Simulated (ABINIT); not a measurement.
# Infrared lines of KCl

KCl, cubic, space group Pm3̄m (No. 221), with a = 3.635 Å. Zone-centre modes computed with LDA in ABINIT (a plane-wave cutoff of 871 eV and 6 × 6 × 6 k-points), at the computed lattice constants. Each line is drawn with a width of 4 cm⁻¹, chosen for the plot; the lines are those of transverse modes, and the longitudinal ones of polar modes lie higher.

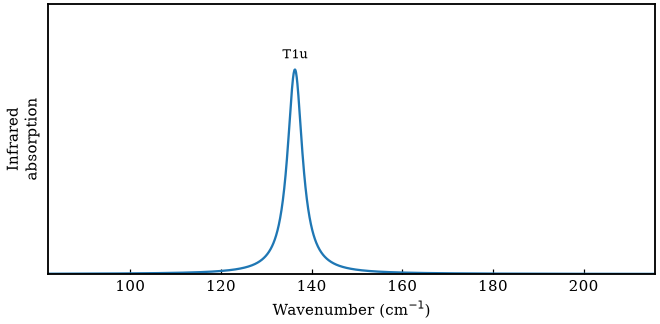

With two atoms in the primitive cell there are 3 optical modes. The two transverse ones lie at 136.3 cm⁻¹; the longitudinal one is lifted by its electric field. The vibrations raise the dielectric constant from 2.83 (electrons alone) to 7.01. By the Lyddane–Sachs–Teller relation the longitudinal partner of the single infrared mode then lies at 214 cm⁻¹.

KCl normally takes another structure (Fm3̄m).

Measured cost of this study's runs, whether or not they are used above (ABINIT, LDA, KCl, 2 atoms, k-mesh 6×6×6, cutoff 32 Ha), on shared hosts:

| run | hardware | wall time |
| --- | --- | --- |
| single point | 2 MPI ranks of Arm Neoverse V2 | 7.9 s |
| zone-centre linear response | 2 MPI ranks of Arm Neoverse V2 | 2.8 min |
| zone-centre analysis | 1 thread of Arm Neoverse V2 | 0.51 s |

Each time is that of one step. Some steps read the files of earlier runs, which need not all be listed here.
